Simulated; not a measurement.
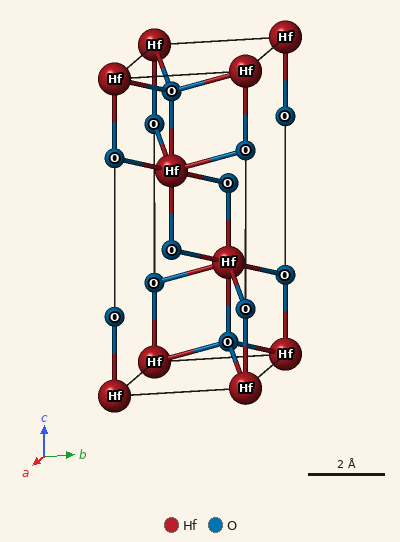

*The input geometry (ball-and-stick view of the cell of the calculation, seen slightly off an axis).*

# Run report: HfO2, single-point calculation

The run: single-point calculation of HfO2 (Fm-3m, 9 atoms in the cell). Method and program: DFT PBEsol, scalar-relativistic, plane waves, PAW, no spin polarisation.

The structure derives from an entry of the Crystallography Open Database. It belongs to a series of runs on one base structure; here: bulk in the cell of the (1 1 1) plane.

The input:
```yaml
crystal:
  lattice:
    - [3.5665804241, 0.0, 0.0]
    - [-1.7832902121, 3.0887492519, 0.0]
    - [0.0, 0.0, 8.7363021657]
  atoms:
    - { symbol: Hf, position: [0.0, 0.0, 0.0] }
    - { symbol: O, position: [0.6666666667, 0.3333333333, 0.4166666667] }
    - { symbol: O, position: [0.0, 0.0, 0.25] }
    - { symbol: O, position: [0.3333333333, 0.6666666667, 0.0833333333] }
    - { symbol: Hf, position: [0.3333333333, 0.6666666667, 0.3333333333] }
    - { symbol: O, position: [0.6666666667, 0.3333333333, 0.9166666667] }
    - { symbol: Hf, position: [0.6666666667, 0.3333333333, 0.6666666667] }
    - { symbol: O, position: [0.3333333333, 0.6666666667, 0.5833333333] }
    - { symbol: O, position: [1.0, 1.0, 0.75] }
basis:
  ecutwfc: 420
kpoints:
  mp_grid: { grid: [6, 6, 4] }
hamiltonian:
  xc: pbesol
scf:
  occupations: { method: gaussian, width: 0.05 }
output:
  forces: true
  stress: true
  eigenvalues: true
```

Machine: 4 threads of Arm Neoverse V1, 24 GiB of memory available, shared host.

Command:
```bash
dft run input.yaml --threads 4 --pin off --max-ram 11264MiB --backend cpu --events-out ev --progress --plain --runs-dir out
```

The program's output:
```
Engine: dft, aarch64-unknown-linux-gnu
Pseudopotentials: kind: paw
Pseudopotential: Hf, paw, valence charge 26, recommended cutoff 420 eV (normal), Hf.paw
Pseudopotential: O, paw, valence charge 6, recommended cutoff 420 eV (normal), O.paw
Functional definition: PBEsol
  exchange = pbesol_x
  correlation = pbesol_c
Crystal: 9 atoms, lattice volume = 96.241 Å³
Basis set: ecut = 420 eV, 1835 PW (Γ), exchange–correlation on 48×48×120 points (8 copies of the dense FFT grid, shifted against one another)
Bands: 69, of which v1, the nominal top of the filled ones, is band 57 counted from 1 (56 counted from 0)
Symmetry: 36 space group operations
Space group: Fm-3m (ITA 225), of the structure as read, at distance tolerance 4.6e-5 Å
k-points: 24 of 144
Non-local potential: Hf, projectors of the file, l = 0: 3, l = 1: 2, l = 2: 2, l = 3: 3
Non-local potential: O, projectors of the file, l = 0: 2, l = 1: 2, l = 2: 1
PAW form: soft (Blöchl's): semilocal exchange-correlation on the pseudo side does not see the compensation charge
PAW frozen core: Hf, regenerated for the run's functional, and the local potential with it (the file was generated under x = pbe(κ = 0.804, μ = 0.2195149727645171), c = pbe(β = 0.06672455060314922))
PAW frozen core: O, regenerated for the run's functional, and the local potential with it (the file was generated under x = pbe(κ = 0.804, μ = 0.2195149727645171), c = pbe(β = 0.06672455060314922))
PAW one-centre angular grid: Hf, 590 points (default); XC on 64 Gauss nodes
PAW one-centre angular grid: O, 110 points (default); XC on 64 Gauss nodes
Initial density: superposition of atomic densities (neutral atoms: chi_scale 0, normalization atom), corrected by the library's trained network
Initial wavefunctions: pseudopotential atomic-orbital guess
Functional: x = pbesol(κ = 0.804, μ = 0.12345679012345678), c = pbesol(β = 0.046)
SCF iter   1: F=—  HF=-50175.276634 eV  |F-HF|=—  |Δ(HF+E_count)|=         —  Δρ=1.71e-2  dr2=2.22e-1  ethr=1.77e-3  ⟨swp⟩=5.6  Hψ=5161  notcnv=0  defer=26
preconditioner: auto → Resta (q_TF=auto, 2.806 Å⁻¹)  ε∞=5.7  [insulator: Δε(μ)=3.492 eV  Ē_g=18.177 eV  σ=0.050 eV  W_gap=1.00  n_scr=36 (ndim 8)  ℏωp=39.3 eV  f_vac=0.061  D(μ)=0.00/eV (n_scr^D=0)  ε∞_Penn≈5.7]
SCF iter   2: F=—  HF=-50175.219007 eV  |F-HF|=—  |Δ(HF+E_count)|=   5.76e-2  Δρ=2.51e-3  dr2=2.22e-3  ethr=1.94e-4  ⟨swp⟩=2.0  Hψ=3087  notcnv=0  defer=138
SCF iter   3: F=—  HF=-50175.219360 eV  |F-HF|=—  |Δ(HF+E_count)|=   3.54e-4  Δρ=1.37e-3  dr2=7.52e-4  ethr=1.95e-6  ⟨swp⟩=2.1  Hψ=2576  notcnv=0  defer=66
automatic band count: iteration 3 solves 66 bands in place of 69: the levels show a gap, and the empty bands left out lie too high to hold charge; the band table lists the bands solved (type scf.n_extra_bands for more)
SCF iter   4: F=—  HF=-50175.219744 eV  |F-HF|=—  |Δ(HF+E_count)|=   3.84e-4  Δρ=6.68e-4  dr2=2.49e-4  ethr=6.60e-7  ⟨swp⟩=2.1  Hψ=2610  notcnv=0  defer=66
SCF iter   5: F=—  HF=-50175.219603 eV  |F-HF|=—  |Δ(HF+E_count)|=   1.42e-4  Δρ=1.51e-4  dr2=1.57e-5  ethr=2.18e-7  ⟨swp⟩=2.0  Hψ=2638  notcnv=0  defer=66
SCF iter   6: F=—  HF=-50175.219693 eV  |F-HF|=—  |Δ(HF+E_count)|=   9.08e-5  Δρ=2.35e-5  dr2=5.55e-7  ethr=1.37e-8  ⟨swp⟩=2.0  Hψ=2844  notcnv=0  defer=66
SCF iter   7: F=-50175.219693 eV  HF=-50175.219693 eV  |F-HF|=1.52e-8  |Δ(HF+E_count)|=   2.33e-7  Δρ=4.86e-6  dr2=3.42e-8  ethr=8.77e-11  ⟨swp⟩=9.4  Hψ=7410  notcnv=0
SCF 1 converged in 7 iterations: F = -50175.219693 eV  dr2 = 3.42e-8
  greatest PAW one-centre occupation: 0.999 electrons in one spin orbital (limit 2), on the Hf atom at site 6 (counted from 0), in its partial waves of l = 3
SCF converged after 7 iterations
Free energy (F): -50175.219693 eV
Harris-Foulkes:  -50175.219693 eV  (|F-HF|=1.52e-8)
Internal energy: -50175.219693 eV  (E = F + TS)
E sigma→0 (E₀):  -50175.219693 eV
Fermi energy:    18.069550 eV
--- Per-component energies (eV) ---
  E_band       = 184.886123
  E_kinetic    = 2315.579379
  E_local      = -17083.536589  (includes V_loc(G=0)·N_el)
  E_nonlocal   = -3422.544010
  E_hartree    = 7840.471977
  E_xc         = -1331.225236
  E_vxc        = -1360.640787  (∫ρ·V_xc dr)
  E_paw        = -21333.048033  (= ΣΔE_a)
  E_vpaw       = 4055.059297  (= ΣTr[D̂ρ^β])
  E_aug_tail   = 0.014896  (compensation charges beyond the density's cutoff)
  E_ewald      = -17164.897079
  E_core_change = 3.965002  (= ΣΔE_core)
  E_smearing   = -0.000000  (= −TS)
  E_closure    = 0.000000  (closes the sum)
  Σ components = -50175.219693   (vs F -50175.219693, Δ=0.00e0)
--- Forces (eV/Å), atoms counted from 1 ---
  atom   1  Hf    -0.00000000     0.00000000     0.00000000
  atom   2  O     -0.00000000    -0.00000000     0.00005572
  atom   3  O      0.00000000     0.00000000    -0.00005572
  atom   4  O     -0.00000000    -0.00000000     0.00005572
  atom   5  Hf    -0.00000000     0.00000000     0.00000000
  atom   6  O      0.00000000     0.00000000    -0.00005572
  atom   7  Hf     0.00000000     0.00000000    -0.00000000
  atom   8  O      0.00000000     0.00000000    -0.00005572
  atom   9  O     -0.00000000    -0.00000000     0.00005572
  max |Σ_I F_I| component: 1.66e-17 eV/Å
--- Stress (GPa, compression-positive) ---
       -0.017131       0.000000      -0.000000
        0.000000      -0.017131      -0.000000
       -0.000000      -0.000000      -0.022640
  P = ⅓ Tr σ = -0.0190 GPa (-0.190 kbar)
--- Band table (eV; the first three rows and the last of 24) ---
  k-point 0: bands = ["-44.6834", "-44.6717", "-44.6717", "-13.6127", "-13.6127", "-13.2840", "-13.2840", "-13.2840", "-13.2840", "-13.2421", "-13.2421", "-13.2421", "-2.6057", "-1.5529", "-1.5529", "-0.2094", "-0.2094", "0.3790", "5.4229", "5.4229", "5.4229", "5.4351", "5.4351", "5.4351", "5.4351", "5.4517", "5.4517", "5.4714", "5.4714", "5.4714", "5.4714", "5.4942", "5.4942", "5.4942", "5.4951", "5.4951", "5.5334", "5.5334", "5.7155", "10.6728", "10.6728", "10.6728", "11.4838", "11.4838", "11.4838", "11.4838", "12.8248", "12.8248", "13.6081", "13.6081", "14.4939", "14.4939", "14.4939", "14.4939", "15.5920", "15.5921", "15.5921", "20.0319", "20.0319", "20.8881", "20.8881", "20.8881", "20.8881", "21.9369", "23.0566", "23.0566"]
  k-point 1: bands = ["-44.6824", "-44.6756", "-44.6688", "-13.6965", "-13.4943", "-13.2941", "-13.2941", "-13.2772", "-13.2701", "-13.2701", "-13.2459", "-13.2459", "-2.5055", "-1.8737", "-1.3802", "-0.2234", "-0.0762", "0.3082", "5.4245", "5.4245", "5.4246", "5.4334", "5.4334", "5.4337", "5.4337", "5.4400", "5.4585", "5.4716", "5.4716", "5.4755", "5.4755", "5.4912", "5.4912", "5.4943", "5.4948", "5.4953", "5.5150", "5.5750", "5.6904", "10.7452", "10.7452", "10.8822", "11.2176", "11.2176", "11.6646", "11.6646", "12.1546", "13.2004", "13.2741", "14.1852", "14.3738", "14.3738", "14.7507", "14.7507", "15.3660", "15.4461", "15.4461", "20.1822", "20.1822", "20.7932", "20.7932", "20.8368", "20.8368", "22.2367", "23.1343", "23.1924"]
  k-point 2: bands = ["-44.6795", "-44.6795", "-44.6678", "-13.7266", "-13.3710", "-13.3710", "-13.2978", "-13.2978", "-13.2562", "-13.2562", "-13.2562", "-13.2562", "-2.2337", "-2.2337", "-1.3384", "-0.2024", "0.1290", "0.1290", "5.4288", "5.4288", "5.4288", "5.4288", "5.4302", "5.4302", "5.4327", "5.4327", "5.4591", "5.4723", "5.4723", "5.4836", "5.4836", "5.4836", "5.4836", "5.4945", "5.4945", "5.4953", "5.5122", "5.6333", "5.6333", "10.9446", "10.9446", "10.9446", "10.9446", "11.4361", "11.4361", "11.7255", "11.7255", "13.0547", "13.4240", "14.3463", "14.3463", "14.8241", "14.8241", "15.1077", "15.1077", "15.1077", "15.1077", "20.5115", "20.5115", "20.5115", "20.5115", "20.7921", "20.7921", "22.8835", "22.8835", "23.3179"]
  k-point 23: bands = ["-44.6639", "-44.6639", "-44.6639", "-13.6208", "-13.6208", "-13.6208", "-13.5050", "-13.5050", "-13.5050", "-13.3508", "-13.3508", "-13.3508", "-0.7646", "-0.7646", "-0.7646", "-0.4780", "-0.4780", "-0.4780", "5.4434", "5.4434", "5.4434", "5.4464", "5.4464", "5.4464", "5.4556", "5.4556", "5.4556", "5.4665", "5.4665", "5.4665", "5.4675", "5.4675", "5.4675", "5.4808", "5.4808", "5.4808", "5.4886", "5.4886", "5.4886", "11.0610", "11.0610", "11.0610", "11.1834", "11.1834", "11.1834", "12.9670", "12.9670", "12.9670", "13.7476", "13.7476", "13.7476", "14.9150", "14.9150", "14.9150", "15.4248", "15.4248", "15.4248", "20.8366", "20.8366", "20.8366", "21.3188", "21.3188", "21.3188", "23.3586", "23.3586", "23.3586"]
```

Results in brief:

- outcome: converged
- space group (tolerance 0.01 Å): Fm-3m (225)
- electrons treated: 114
- free energy: −50175.2197 eV
- Fermi energy: 18.070 eV
- gap on the k-point mesh: 3.69 eV
- pressure: −0.02 GPa
- largest force (length of the vector): under 0.001 eV/Å
- wall time: 2.8 s (CPU time 9.9 s)
- peak memory: 0.51 GiB

Remarks:

Spin–orbit coupling is left out, which matters for Hf.
